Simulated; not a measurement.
# Single-point calculation, with input and output: Zr₂₇SiS₂₇ (part 1 of 2)

Zr₂₇SiS₂₇ (defect cell, 55 atoms in the cell), computed with DFT PBE, scalar-relativistic, plane waves, PAW, spin-polarised.

The structure derives from an entry of the Crystallography Open Database.

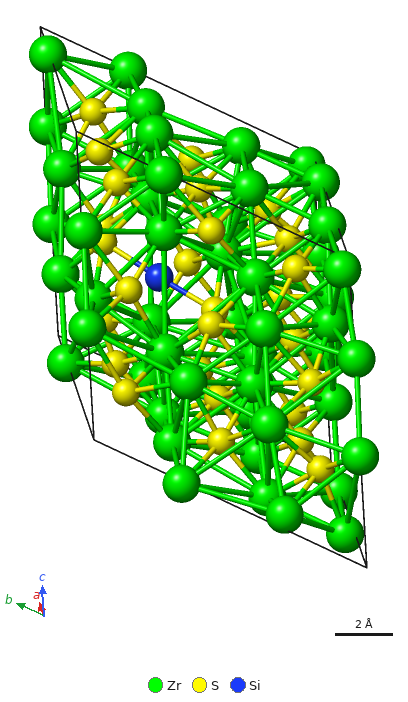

*The structure (ball-and-stick view of the cell of the calculation, seen at an oblique angle). An atom can appear more than once, as a periodic image.*

### The input
```yaml
crystal:
  lattice:
    - [0.0, 7.875, 7.875]
    - [7.875, 0.0, 7.875]
    - [7.875, 7.875, 0.0]
  atoms:
    - { symbol: Zr, position: [-0.0171904225, 0.0295695004, -0.0404502687] }
    - { symbol: Zr, position: [-0.0242221345, 0.0035945906, 0.3681461643] }
    - { symbol: Zr, position: [0.0002891794, -0.0063046043, 0.6793277213] }
    - { symbol: Zr, position: [0.018614439, 0.2958154986, 0.0432987847] }
    - { symbol: Zr, position: [-0.0004626263, 0.335415005, 0.3248630002] }
    - { symbol: Zr, position: [0.0239188059, 0.3309252609, 0.6281675267] }
    - { symbol: Zr, position: [-0.0028534733, 0.6796175856, -0.0083684384] }
    - { symbol: Zr, position: [0.0379784835, 0.6268143883, 0.3304854942] }
    - { symbol: Zr, position: [-0.044274106, 0.6970694075, 0.6800224861] }
    - { symbol: Zr, position: [0.3319416066, 0.0372421965, -0.0181206472] }
    - { symbol: Zr, position: [0.3769998749, -0.071606146, 0.3590285942] }
    - { symbol: Zr, position: [0.3036100408, 0.049308309, 0.668495858] }
    - { symbol: Zr, position: [0.3148666678, 0.3240605126, -0.0115725921] }
    - { symbol: Zr, position: [0.3025104134, 0.3496854111, 0.3476726912] }
    - { symbol: Zr, position: [0.3234297208, 0.3202958346, 0.6982485106] }
    - { symbol: Zr, position: [0.3639602569, 0.6652850142, 0.0074417787] }
    - { symbol: Zr, position: [0.3519336026, 0.672956822, 0.2996577648] }
    - { symbol: Zr, position: [0.2664963145, 0.6620618618, 0.7229418855] }
    - { symbol: Zr, position: [0.6884013102, 0.0122066881, 0.0110540344] }
    - { symbol: Zr, position: [0.6736314498, 0.014279615, 0.3036776695] }
    - { symbol: Zr, position: [0.6931458888, -0.0167012565, 0.6502977049] }
    - { symbol: Zr, position: [0.6680328396, 0.3065667498, 0.0131537068] }
    - { symbol: Zr, position: [0.7034527168, 0.2840846496, 0.3278728692] }
    - { symbol: Zr, position: [0.6199922975, 0.4022137332, 0.6455462497] }
    - { symbol: Zr, position: [0.6364335702, 0.6607238283, 0.0031701364] }
    - { symbol: Zr, position: [0.7262414781, 0.6768795907, 0.2691330184] }
    - { symbol: Zr, position: [0.6545148529, 0.6666726464, 0.7031035617] }
    - { symbol: S, position: [0.1815579497, 0.1332050591, 0.2030904923] }
    - { symbol: S, position: [0.1741670205, 0.1488027859, 0.4798736032] }
    - { symbol: S, position: [0.1375938066, 0.186655954, 0.8455400947] }
    - { symbol: S, position: [0.1869022999, 0.5004278816, 0.1390841044] }
    - { symbol: S, position: [0.1691087558, 0.5135229402, 0.5175165789] }
    - { symbol: S, position: [0.1238107683, 0.4982770403, 0.8437984411] }
    - { symbol: S, position: [0.154604742, 0.8521354267, 0.1627726748] }
    - { symbol: S, position: [0.1604047732, 0.8183438999, 0.5063774673] }
    - { symbol: S, position: [0.179414837, 0.8380701073, 0.8400592618] }
    - { symbol: S, position: [0.4688440107, 0.1694926054, 0.1822021087] }
    - { symbol: S, position: [0.5005512291, 0.1696807299, 0.4980167964] }
    - { symbol: S, position: [0.5311192698, 0.1640261388, 0.817777746] }
    - { symbol: S, position: [0.5132445729, 0.4670519554, 0.1828895491] }
    - { symbol: S, position: [0.4994942639, 0.4609872456, 0.4744720163] }
    - { symbol: S, position: [0.4863807687, 0.4951051625, 0.8591258104] }
    - { symbol: S, position: [0.5148460942, 0.8449909151, 0.1363767535] }
    - { symbol: S, position: [0.5045837006, 0.8650125209, 0.5269018266] }
    - { symbol: S, position: [0.4824138766, 0.8630588623, 0.8274437572] }
    - { symbol: S, position: [0.8599552476, 0.1468184721, 0.1509130401] }
    - { symbol: S, position: [0.8253907776, 0.1789372161, 0.5243633759] }
    - { symbol: S, position: [0.8215667606, 0.2017692675, 0.7966454323] }
    - { symbol: S, position: [0.8312356184, 0.4931615986, 0.1564404666] }
    - { symbol: S, position: [0.8318372424, 0.5155098839, 0.4943788812] }
    - { symbol: S, position: [0.8462514496, 0.4762039843, 0.8395149409] }
    - { symbol: S, position: [0.8714235516, 0.8352486948, 0.1637953006] }
    - { symbol: S, position: [0.8357602466, 0.8212531852, 0.4795559669] }
    - { symbol: S, position: [0.803660914, 0.8414469026, 0.8570482681] }
    - { symbol: Si, position: [0.4980500194, 0.6631094569, 0.4977027986] }
magnetization:
  spin_polarized: true
basis:
  ecutwfc: 420
  fft_grid_basis: typed
kpoints:
  mp_grid: { grid: [1, 1, 1] }
hamiltonian:
  xc: pbe
  pseudopotentials: { kind: paw }
scf:
  occupations: { method: gaussian, width: 0.05 }
  n_extra_bands: 20
output:
  forces: true
  stress: false
  eigenvalues: true
  bader: false
  write_density: false
  volumetric_format: npy
  populations: true
  band_densities:
    - { e_range: [-0.75, -0.14] }
    - { e_range: [0.14, 0.75] }
    - { e_range: [-2.03, -1.87] }
    - { e_range: [-2.71, -2.4] }
    - { e_range: [-3.44, -3.17] }
    - { e_range: [-3.74, -3.68] }
  dos:
    e_range: [-30, 8]
    de: 0.02
    method: { smearing: { sigma: 0.03, scheme: gaussian } }
    projected: { site_lists: { S: [S], Si: [Si], Zr: [Zr] } }
checkpoint:
  read: start.run
  write: ck
  compress: false
  write_wavefunctions: false
  write_every: 100000
```

Run on 8 threads of Intel Xeon (Sapphire Rapids), 32 GiB of memory available, shared host.

Command:
```bash
dft run input.yaml --threads 8 --pin off --max-ram 16384MiB --backend cpu --events-out ev --progress --plain --runs-dir out
```

### What the program printed
```
Warning: checkpoint.read: spin seed differs: saved b0bbeebc93f2…, current 3837859d049a…; the loaded state replaces the seed-built initial guess (but the starting_ns of a DFT+U solve that opens without the state's occupation matrices), so the run may converge into the producing seed's basin, or, where the symmetry group that follows from this deck's starting moments and starting_ns does not hold the saved magnetisation, lose that magnetisation at its first build. Where atoms have moved since the state was saved, this difference can also decide whether moments are moved with them. A self-consistent run of this deck without the state starts from its starting moments and, under a DFT+U term, its starting_ns
scf.n_extra_bands = 20 over 245 filled bands (N_el = 490.0): the run solves 265 bands
Engine: dft, x86_64-unknown-linux-gnu
Pseudopotentials: kind: paw
Pseudopotential: Zr, paw, valence charge 12, recommended cutoff 420 eV (normal), Zr.paw
Pseudopotential: S, paw, valence charge 6, recommended cutoff 420 eV (normal), S.paw
Pseudopotential: Si, paw, valence charge 4, recommended cutoff 420 eV (normal), Si.paw
Functional definition: PBE
  parameter kappa = 0.804
  parameter beta = 0.06672455060314922
  exchange = pbe_x(kappa = kappa, mu = beta*pi^2/3)
  correlation = pbe_c(beta = beta)
Crystal: 55 atoms, lattice volume = 976.746 Å³
Basis set: ecut = 420 eV, 19195 PW (Γ), exchange–correlation on 150×150×150 points (8 copies of the dense FFT grid, shifted against one another)
Bands: 265, of which v1, the nominal top of the filled ones, is band 245 counted from 1 (244 counted from 0)
Symmetry: 1 space group operations
Space group: P1 (ITA 1), of the structure as read, at distance tolerance 9.9e-5 Å
k-points: 1
Non-local potential: Zr, projectors of the file, l = 0: 3, l = 1: 2, l = 2: 2, l = 3: 2
Non-local potential: S, projectors of the file, l = 0: 2, l = 1: 2, l = 2: 2
Non-local potential: Si, projectors of the file, l = 0: 2, l = 1: 2, l = 2: 2
PAW form: soft (Blöchl's): semilocal exchange-correlation on the pseudo side does not see the compensation charge
PAW one-centre angular grid: Zr, 590 points (default); XC on 64 Gauss nodes
PAW one-centre angular grid: S, 110 points (default); XC on 64 Gauss nodes
PAW one-centre angular grid: Si, 110 points (default); XC on 64 Gauss nodes
Initial density: read from a saved state, or passed on in memory by an earlier SCF of this step, an earlier step, the calling program or the single point that the run made first
Stability of the state it starts from, as read at its close in the collinear treatment: not read negative (Ritz values of 1 − χ₀K, real part plus size of imaginary part, from 1.0 to 1.1, by its mixing steps under no symmetry); its run was given moments
Initial wavefunctions: pseudopotential atomic-orbital guess
Functional: x = pbe(κ = 0.804, μ = 0.2195149727645171), c = pbe(β = 0.06672455060314922)
iter 1 solved again at ethr=7.78e-7 eV; its pass at ethr=3.10e-3 eV (dr2=3.81e-3 eV) is discarded
SCF iter   1: F=—  HF=-138028.606154 eV  |F-HF|=—  |Δ(HF+E_count)|=         —  Δρ=1.26e-6 (↑1.25e-6 ↓1.26e-6)  dr2=8.26e-8  dr2_m=2.35e-10  M=0.000 μB ∫|m|=0.000 μB  β_m=0.30  ethr=7.78e-7  ⟨swp⟩=3.0  Hψ=3434  notcnv=0
eigensolver tolerance schedule: the retry pair's looser diagonalisation over-reported the residual by 46135.46 of it (diagonalisation noise at an unbounded share of the residual, at the tolerance the schedule requests for it); recorded, not acted on — ethr = c·dr2/N_el stays at c = 1.0e-1
preconditioner: auto → Resta (q_TF=auto, 2.432 Å⁻¹)  ε∞=9.3  [insulator: Δε(μ)=0.292 eV  Ē_g=6.846 eV  σ=0.050 eV  W_gap=1.00  n_scr=258 (ndim 8)  ℏωp=19.7 eV  f_vac=0.000  D(μ)=0.01/eV (n_scr^D=0)  ε∞_Penn≈9.3]
spin=Collinear: Resta preconditioning applied to the charge; magnetization (m = ρ↑ − ρ↓) channel mixes plain (no charge-response kernel on spin).
SCF iter   2: F=—  HF=-138028.608039 eV  |F-HF|=—  |Δ(HF+E_count)|=   1.89e-3  Δρ=6.74e-7 (↑6.27e-7 ↓6.74e-7)  dr2=2.17e-8  dr2_m=1.81e-10  M=0.000 μB ∫|m|=0.000 μB  β_m=0.32  ethr=1.69e-11  ⟨swp⟩=9.0  Hψ=2382  notcnv=0
SCF iter   3: F=-138028.608039 eV  HF=-138028.608039 eV  |F-HF|=1.19e-9  |Δ(HF+E_count)|=  6.40e-10  Δρ=4.87e-7 (↑4.79e-7 ↓4.87e-7)  dr2=9.34e-9  dr2_m=1.39e-10  M=0.000 μB ∫|m|=0.000 μB  ethr=4.43e-12  ⟨swp⟩=1.0  Hψ=1087  notcnv=0
SCF 1 converged in 3 iterations: F = -138028.608039 eV  dr2 = 9.34e-9
  greatest PAW one-centre occupation: 0.996 electrons in one spin orbital (limit 2), on the Zr atom at site 17 (counted from 0), in its partial waves of l = 0
NSCF: frozen V_eff on 1 k-points
SCF converged after 3 iterations
Stability not told: the check came to no verdict; the value that it reports is 3.6e-1 (residual 2.8e-4): no lower mode is shown, and none is ruled out
Magnetization: 0.0000 μB (245.0000 up, 245.0000 down)
Absolute magnetization: 0.0002 μB (∫|ρ↑−ρ↓|, with the PAW one-centre terms)
Spin contamination: 0.0000 ħ² per cell (⟨S²⟩ above its minimum at these occupations)
Per-site moments (μB) at R_I (Å): [(1.2902159958960987e-6, 1.0270737468211677), (4.862917245642993e-6, 1.0598503951814349), (3.2520860131860016e-7, 1.0765673952770318), (1.4510240973589664e-6, 1.0219445373129652), (1.2302764063291893e-6, 1.0724866367452257), (4.083960012231054e-6, 1.0716290973242502), (-8.757893726997944e-7, 1.0743132099183181), (-5.719228887777978e-6, 1.044065306474805), (-3.2514411369775815e-6, 1.0474999909996268), (2.2162539013789134e-7, 1.0703506600155603), (3.3498139991120364e-6, 1.039172009639911), (7.85011273202823e-7, 1.0261451582542902), (-4.166216090122429e-6, 1.0764173573876634), (-7.99329377744954e-6, 1.0758366790787226), (-3.2886823522616077e-7, 1.0462632626612174), (6.451853813693821e-7, 1.0481107872453814), (9.711549742285557e-6, 1.0679931330345191), (1.6865126535969021e-6, 0.9998264004621856), (-7.573068921377145e-6, 1.077650224678505), (-2.3301711913869525e-6, 1.0435965942452956), (-4.937731621354728e-6, 1.0568725072278438), (-2.9808545006993466e-6, 1.0739602893683136), (1.5406425267253099e-6, 1.0248113537567733), (1.5275395073320274e-6, 1.0345942231200835), (-3.008273581669966e-6, 1.046537318130957), (9.538381846153678e-7, 0.9965659936194001), (5.036182012058661e-6, 1.0562982535926224), (-7.10098936947617e-8, 1.048425729010309), (7.118626386977876e-8, 1.0764291543026039), (-3.3499441865566286e-8, 1.0261451582542902), (4.837656433731826e-8, 1.044065306474805), (-4.7304606038058784e-8, 1.0625043022689702), (9.700373060750082e-8, 1.007766819079889), (4.442892759746369e-8, 1.09591872060363), (-2.2330041240211026e-7, 1.0598503951814349), (9.718747361461313e-8, 0.9998264004621856), (-6.877289191640903e-8, 1.0775972795782562), (-1.36479500168279e-7, 1.0470800321508227), (-4.109947084750011e-8, 1.0718559362756406), (7.440965377425396e-8, 1.046537318130957), (1.6753155348685332e-7, 0.9827813133580301), (8.275228739428238e-8, 1.0373532071014944), (1.7891687342356256e-7, 1.04671084529816), (4.775487509500322e-7, 1.0176006189854976), (1.1347121262631378e-7, 1.0481107872453814), (4.0847094760933304e-8, 1.0219445373129652), (5.152633808744893e-8, 1.0765673952770318), (-7.21387121282506e-8, 1.0540056600842), (1.0206529740727298e-7, 0.9965659936194001), (-8.361237644941581e-8, 1.0542281950607728), (-7.020750720622739e-8, 1.0803430503384384), (1.4500232365684782e-7, 1.0093351569981364), (7.900613405066718e-8, 1.0700809842506196), (1.722408176715177e-7, 1.0474999909996268), (-1.0590792724116177e-7, 0.9827813133580301)]
Free energy (F): -138028.608039 eV
Harris-Foulkes:  -138028.608039 eV  (|F-HF|=1.19e-9)
Internal energy: -138028.608029 eV  (E = F + TS)
E sigma→0 (E₀):  -138028.608034 eV
Entropy (-TS):   -0.000011 eV (-0.000 meV/atom)
Fermi energy:    14.413362 eV
--- Per-component energies (eV) ---
  E_band       = -1832.010726
  E_kinetic    = 12068.279729
  E_local      = -19229.149193  (includes V_loc(G=0)·N_el)
  E_nonlocal   = 2939.966321
  E_hartree    = 6178.458585
  E_xc         = -7113.664729
  E_vxc        = -7662.320114  (∫ρ·V_xc dr)
  E_paw        = -96482.150126  (= ΣΔE_a)
  E_vpaw       = -2305.709382  (= ΣTr[D̂ρ^β])
  E_aug_tail   = 0.000717  (compensation charges beyond the density's cutoff)
  E_ewald      = -36390.349332
  E_smearing   = -0.000011  (= −TS)
  E_closure    = 0.000000  (closes the sum)
  Σ components = -138028.608039   (vs F -138028.608039, Δ=0.00e0)
```

Run time: the run behind this (55 atoms in its input, 3 SCF iterations) took 39 s on 8 threads of Intel Xeon Platinum 8488C (Sapphire Rapids). The machine was shared, so the time is rough. The program was a development build.
